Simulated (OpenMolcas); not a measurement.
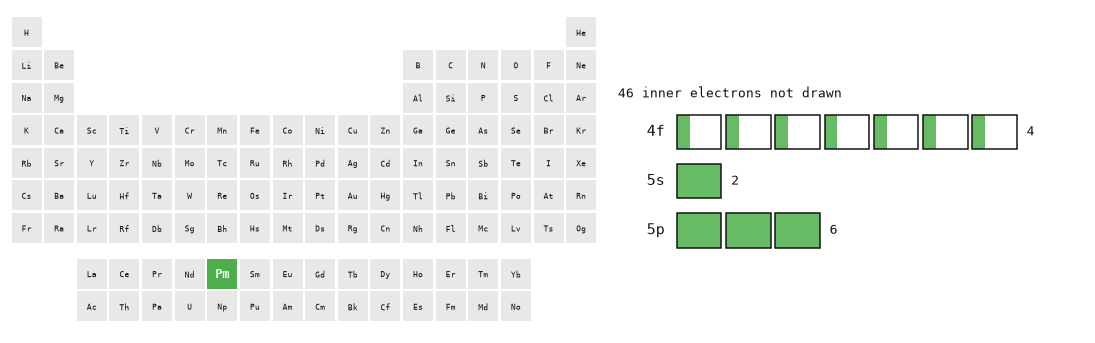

Fig. 1: Left, the place of promethium in the periodic table; right, the outer shells of the leading configuration of the lowest level: a box for each of the 2l + 1 orbitals, shaded by the share of the shell that is filled, with the electron count at the right.

## Multiconfigurational calculation: Pm³⁺ (part 1 of 2)

System: Pm³⁺, among 8 point charges of −1 e at 2.69 Å, hexagonal bipyramid (D6h), axial distortion 0.93, whose field is part of the energies.
Method: state-averaged CASSCF, active space 4 electrons in the shell 4f, basis ANO-RCC-VTZP, DKH2 scalar Hamiltonian, spin-orbit coupling by RASSI with atomic mean-field integrals (OpenMolcas).

### Summary

| quantity | value |
| --- | --- |
| outcome | converged |
| energy of the lowest spin-free term | −10015.71161 hartree |
| energy of the lowest spin-orbit level | −10015.73135 hartree |
| largest spread among components of a term | 0.4 cm⁻¹ |
| hardware | 1 CPU thread, shared host |
| wall time | 90 s |

### Remarks

Without dynamic correlation the splittings between terms come out too large, often by 20 to 50 %. Caveats: high states of lower spin left out of the spin-orbit mixing; point charges have no covalency; spin-free states above about 39,000 cm⁻¹ are left out of the spin-orbit step.

### Input file
```
&GATEWAY
Coord
1

Pm 0.0 0.0 0.0
Basis=ANO-RCC-VTZP
Group=XYZ
NoMove
AngMom=0.0 0.0 0.0
AMFI
XField
4 Angstrom 0
2.690000 0.000000 0.000000 -1.000000
1.345000 2.329608 0.000000 -1.000000
1.345000 -2.329608 0.000000 -1.000000
0.000000 0.000000 2.501700 -1.000000
&SEWARD
&RASSCF
FileOrb=start.orb
Symmetry=1
Spin=5
nActEl=4 0 0
Inactive=15 12
Ras2=0 7
CIRoot=35 35 1
SDav=35
CIMx=300
Iter=120 100
PrWF=0.3
OrbListing=Nothing
MaxOrb=0
>>> COPY $Project.JobIph JOB001
&RASSCF
FileOrb=start.orb
Symmetry=1
Spin=3
nActEl=4 0 0
Inactive=15 12
Ras2=0 7
CIRoot=162 162 1
SDav=210
CIMx=300
Iter=120 100
PrWF=0.3
OrbListing=Nothing
MaxOrb=0
CIOnly
>>> COPY $Project.JobIph JOB002
&RASSCF
FileOrb=start.orb
Symmetry=1
Spin=1
nActEl=4 0 0
Inactive=15 12
Ras2=0 7
CIRoot=162 162 1
SDav=196
CIMx=300
Iter=120 100
PrWF=0.3
OrbListing=Nothing
MaxOrb=0
CIOnly
>>> COPY $Project.JobIph JOB003
&RASSI
NrOfJobIphs=3 33 106 31
1 2 3 4 5 6 7 8 9 10 11 12 13 14 15 16 17 18 19 20 21 22 23 24 25 26 27
28 29 30 31 32 33
1 2 3 4 5 6 7 8 9 10 11 12 13 14 15 16 17 18 19 20 21 22 23 24 25 26 27
28 29 30 31 32 33 34 35 36 37 38 39 40 41 42 43 44 45 46 47 48 49 50 51
52 53 54 55 56 57 58 59 60 61 62 63 64 65 66 67 68 69 70 71 72 73 74 75
76 77 78 79 80 81 82 83 84 85 86 87 88 89 90 91 92 93 94 95 96 97 98 99
100 101 102 103 104 105 106
1 2 3 4 5 6 7 8 9 10 11 12 13 14 15 16 17 18 19 20 21 22 23 24 25 26 27
28 29 30 31
IphNames
JOB001
JOB002
JOB003
EJob
SpinOrbit
DIPRint=1.0
SOCoupling=1000.0
Subsets=2
Property=9
'ANGMOM' 1 'ANGMOM' 2 'ANGMOM' 3 'MLTPL  1' 1 'MLTPL  1' 2 'MLTPL  1' 3
'AMFI' 1 'AMFI' 2 'AMFI' 3
SOProperty=3
'ANGMOM' 1 'ANGMOM' 2 'ANGMOM' 3
```

The file start.orb holds starting orbitals from an earlier step. A driver script formed the levels outside the program, from RASSI's spin-orbit matrix and the active-space energies, averaged over the components of each term or state.

Run as:
```bash
OMP_NUM_THREADS=1 MOLCAS_MEM=2252 MOLCAS_PROJECT=a pymolcas a.inp > a.log  # once for each step of the input, in one work folder
```

### The program's output (extracts)
```
--- SEWARD ---
Basis set label: PM.ANO-RCC...8S7P5D3F2G1H.

      Electronic valence basis set:
      ------------------
      Associated Effective Charge  61.000000 au
      Associated Actual Charge     61.000000 au
      Nuclear Model: Point charge

      Shell  nPrim  nBasis  Cartesian Spherical Contaminant
         s      25       8        X
         p      22       7        X
         d      15       5                 X
         f      11       3                 X
         g       4       2                 X
         h       2       1                 X
                  Relativistic Douglas-Kroll-Hess integrals:
                    - DKH order of Hamiltonian: 2
                    - DKH order of Properties : 0
                  Atomic mean-field integrals
--- RASSCF ---
Wave function specifications:
      -----------------------------

      Number of closed shell electrons          54
      Number of electrons in active shells       4
      Max number of holes in RAS1 space          0
      Max nr of electrons in RAS3 space          0
      Number of inactive orbitals               27
      Number of active orbitals                  7
      Number of secondary orbitals              70
      Spin quantum number                      2.0
      State symmetry                             1
Orbital specifications:
      -----------------------

      Symmetry species                           1   2
                                                ag  au
      Frozen orbitals                            0   0
      Inactive orbitals                         15  12
      Active orbitals                            0   7
      RAS1 orbitals                              0   0
      RAS2 orbitals                              0   7
      RAS3 orbitals                              0   0
      Secondary orbitals                        36  34
      Deleted orbitals                           0   0
      Number of basis functions                 51  53
      Number of CSFs                            35
      Number of root(s) required                35
      Iter CI   SX   CI       RASSCF       Energy    max ROT     max BLB   max BLB  Level Ln srch  Step   QN
          iter iter root      energy       change     param      element    value   shift minimum  type update
 Nr of preliminary CI iterations:   1
      Total energies have been shifted. Add               -10000.00 au
        1   1   13    0   -15.49438216    0.00E+00  -1.02E-01*  11  24 2 -2.87E-01*  0.08   0.00    SX    NO
        2   1   14    0   -15.60234349   -1.08E-01* -6.39E-02   11  20 1 -1.42E-01*  0.51   0.00    SX    NO
        3   1   14    0   -15.63298493   -3.06E-02* -3.00E-02   12  21 1  6.93E-02*  0.29   0.00    SX    NO
        4   1   15    0   -15.63896806   -5.98E-03* -1.96E-02   11  20 1 -3.92E-02*  0.41   0.00    SX    NO
        5   1   14    0   -15.64119335   -2.23E-03*  6.65E-03   12  21 1  2.24E-02*  0.34   0.64    QN   YES
        6   1   11    0   -15.64217558   -9.82E-04* -4.29E-04    9  18 1 -6.97E-04*  0.37   1.02    QN   YES
        7   1   10    0   -15.64217638   -8.07E-07* -3.53E-04   11  21 2  1.36E-04*  0.37   0.86    QN   YES
        8   1   10    0   -15.64217651   -1.25E-07* -1.53E-04    9  18 1  1.41E-04*  0.37   0.67    QN   YES
        9   1    9    0   -15.64217656   -5.24E-08*  4.88E-05   12  16 2  1.33E-05   0.37   1.00    QN   YES
       10   1    8    0   -15.64217656   -2.13E-10   2.61E-05   16  28 2  8.19E-06   0.37   0.53    QN   YES
      Convergence after 10 iterations
       11   1    8    0   -15.64217656   -1.09E-09   2.61E-05   12  16 2  3.31E-06   0.37   0.53    QN   YES
      Natural orbitals and occupation numbers for root  1
      sym 2:   0.002623   0.552798   0.999999   0.447203   0.997377   0.551852   0.448149
      Natural orbitals and occupation numbers for root  2
      sym 2:   0.002623   0.552799   0.997377   0.551852   0.999999   0.447202   0.448148
      Natural orbitals and occupation numbers for root  3
      sym 2:   0.360340   0.722264   0.450824   0.508105   0.549159   0.769631   0.639677
::    RASSCF root number  1 Total energy: -10015.71161178
::    RASSCF root number  2 Total energy: -10015.71161178
::    RASSCF root number  3 Total energy: -10015.71152980
::    RASSCF root number  4 Total energy: -10015.71152980
::    RASSCF root number  5 Total energy: -10015.71133967
::    RASSCF root number  6 Total energy: -10015.71118868
::    RASSCF root number  7 Total energy: -10015.71118295
::    RASSCF root number  8 Total energy: -10015.71113447
::    RASSCF root number  9 Total energy: -10015.71094508
::    RASSCF root number 10 Total energy: -10015.71094508
::    RASSCF root number 11 Total energy: -10015.71076622
::    RASSCF root number 12 Total energy: -10015.71076622
::    RASSCF root number 13 Total energy: -10015.71070055
::    RASSCF root number 14 Total energy: -10015.64261190
::    RASSCF root number 15 Total energy: -10015.64261190
::    RASSCF root number 16 Total energy: -10015.64237355
::    RASSCF root number 17 Total energy: -10015.64237355
::    RASSCF root number 18 Total energy: -10015.64219781
::    RASSCF root number 19 Total energy: -10015.64210457
::    RASSCF root number 20 Total energy: -10015.64168491
::    RASSCF root number 21 Total energy: -10015.64157307
::    RASSCF root number 22 Total energy: -10015.60325739
::    RASSCF root number 23 Total energy: -10015.60315105
::    RASSCF root number 24 Total energy: -10015.60315105
::    RASSCF root number 25 Total energy: -10015.60299061
::    RASSCF root number 26 Total energy: -10015.60299061
::    RASSCF root number 27 Total energy: -10015.60239320
::    RASSCF root number 28 Total energy: -10015.60239320
::    RASSCF root number 29 Total energy: -10015.60222065
::    RASSCF root number 30 Total energy: -10015.60210106
--- RASSCF ---
Wave function specifications:
      -----------------------------

      Number of closed shell electrons          54
      Number of electrons in active shells       4
      Max number of holes in RAS1 space          0
      Max nr of electrons in RAS3 space          0
      Number of inactive orbitals               27
      Number of active orbitals                  7
      Number of secondary orbitals              70
      Spin quantum number                      1.0
      State symmetry                             1
Orbital specifications:
      -----------------------

      Symmetry species                           1   2
                                                ag  au
      Frozen orbitals                            0   0
      Inactive orbitals                         15  12
      Active orbitals                            0   7
      RAS1 orbitals                              0   0
      RAS2 orbitals                              0   7
      RAS3 orbitals                              0   0
      Secondary orbitals                        36  34
      Deleted orbitals                           0   0
      Number of basis functions                 51  53
      Number of CSFs                           210
      Number of root(s) required               162
      Iter CI   SX   CI       RASSCF       Energy    max ROT     max BLB   max BLB  Level Ln srch  Step   QN
          iter iter root      energy       change     param      element    value   shift minimum  type update
 Nr of preliminary CI iterations:   1
        1   1    0    0-10015.54829735    0.00E+00   0.00E+00   14  30 2 -5.39E-03*  0.00   0.00    SX    NO
      Natural orbitals and occupation numbers for root  1
      sym 2:   0.537825   0.549187   0.604920   0.578073   0.604920   0.578073   0.547004
      Natural orbitals and occupation numbers for root  2
      sym 2:   0.540682   0.548106   0.601994   0.579078   0.598516   0.592032   0.539594
      Natural orbitals and occupation numbers for root  3
      sym 2:   0.539684   0.599104   0.540996   0.578174   0.592016   0.602021   0.548004
::    RASSCF root number  1 Total energy: -10015.62901408
::    RASSCF root number  2 Total energy: -10015.62899506
::    RASSCF root number  3 Total energy: -10015.62899506
::    RASSCF root number  4 Total energy: -10015.62894305
::    RASSCF root number  5 Total energy: -10015.62894305
::    RASSCF root number  6 Total energy: -10015.62887393
::    RASSCF root number  7 Total energy: -10015.62887038
::    RASSCF root number  8 Total energy: -10015.62883642
::    RASSCF root number  9 Total energy: -10015.62883642
::    RASSCF root number 10 Total energy: -10015.62880235
::    RASSCF root number 11 Total energy: -10015.62880235
::    RASSCF root number 12 Total energy: -10015.62875507
::    RASSCF root number 13 Total energy: -10015.62875507
::    RASSCF root number 14 Total energy: -10015.62875281
::    RASSCF root number 15 Total energy: -10015.62875234
::    RASSCF root number 16 Total energy: -10015.60655031
::    RASSCF root number 17 Total energy: -10015.60655031
::    RASSCF root number 18 Total energy: -10015.60632903
::    RASSCF root number 19 Total energy: -10015.60628175
::    RASSCF root number 20 Total energy: -10015.60602271
::    RASSCF root number 21 Total energy: -10015.60602271
::    RASSCF root number 22 Total energy: -10015.60579900
::    RASSCF root number 23 Total energy: -10015.60579900
::    RASSCF root number 24 Total energy: -10015.60534756
::    RASSCF root number 25 Total energy: -10015.60534756
::    RASSCF root number 26 Total energy: -10015.60516789
::    RASSCF root number 27 Total energy: -10015.59766193
::    RASSCF root number 28 Total energy: -10015.59757170
::    RASSCF root number 29 Total energy: -10015.59750098
::    RASSCF root number 30 Total energy: -10015.59750098
--- RASSCF ---
Wave function specifications:
      -----------------------------

      Number of closed shell electrons          54
      Number of electrons in active shells       4
      Max number of holes in RAS1 space          0
      Max nr of electrons in RAS3 space          0
      Number of inactive orbitals               27
      Number of active orbitals                  7
      Number of secondary orbitals              70
      Spin quantum number                      0.0
      State symmetry                             1
Orbital specifications:
      -----------------------

      Symmetry species                           1   2
                                                ag  au
      Frozen orbitals                            0   0
      Inactive orbitals                         15  12
      Active orbitals                            0   7
      RAS1 orbitals                              0   0
      RAS2 orbitals                              0   7
      RAS3 orbitals                              0   0
      Secondary orbitals                        36  34
      Deleted orbitals                           0   0
      Number of basis functions                 51  53
      Number of CSFs                           196
      Number of root(s) required               162
      Iter CI   SX   CI       RASSCF       Energy    max ROT     max BLB   max BLB  Level Ln srch  Step   QN
          iter iter root      energy       change     param      element    value   shift minimum  type update
 Nr of preliminary CI iterations:   1
        1   1    0    0-10015.47870661    0.00E+00   0.00E+00   14  30 2 -9.18E-03*  0.00   0.00    SX    NO
      Natural orbitals and occupation numbers for root  1
      sym 2:   0.342397   0.936783   0.422305   0.686825   0.422319   0.686825   0.502546
      Natural orbitals and occupation numbers for root  2
      sym 2:   0.301696   0.862391   0.241196   0.620112   0.721529   0.656423   0.596653
      Natural orbitals and occupation numbers for root  3
      sym 2:   0.220741   0.765610   0.855711   0.683962   0.372791   0.599254   0.501932
::    RASSCF root number  1 Total energy: -10015.57891313
::    RASSCF root number  2 Total energy: -10015.57891010
::    RASSCF root number  3 Total energy: -10015.57891010
::    RASSCF root number  4 Total energy: -10015.57890191
::    RASSCF root number  5 Total energy: -10015.57890191
::    RASSCF root number  6 Total energy: -10015.57889600
::    RASSCF root number  7 Total energy: -10015.57871568
::    RASSCF root number  8 Total energy: -10015.57867125
::    RASSCF root number  9 Total energy: -10015.57867125
::    RASSCF root number 10 Total energy: -10015.57854645
::    RASSCF root number 11 Total energy: -10015.57854645
::    RASSCF root number 12 Total energy: -10015.57835458
::    RASSCF root number 13 Total energy: -10015.57834456
::    RASSCF root number 14 Total energy: -10015.57809830
::    RASSCF root number 15 Total energy: -10015.57809830
::    RASSCF root number 16 Total energy: -10015.57785869
::    RASSCF root number 17 Total energy: -10015.57785869
::    RASSCF root number 18 Total energy: -10015.56373172
::    RASSCF root number 19 Total energy: -10015.56373172
::    RASSCF root number 20 Total energy: -10015.56353504
::    RASSCF root number 21 Total energy: -10015.56337617
::    RASSCF root number 22 Total energy: -10015.56337617
::    RASSCF root number 23 Total energy: -10015.55295370
::    RASSCF root number 24 Total energy: -10015.55287955
::    RASSCF root number 25 Total energy: -10015.55225419
::    RASSCF root number 26 Total energy: -10015.55225419
::    RASSCF root number 27 Total energy: -10015.55201004
::    RASSCF root number 28 Total energy: -10015.55201004
::    RASSCF root number 29 Total energy: -10015.55130437
::    RASSCF root number 30 Total energy: -10015.55130437
```

(Continued in part 2.)
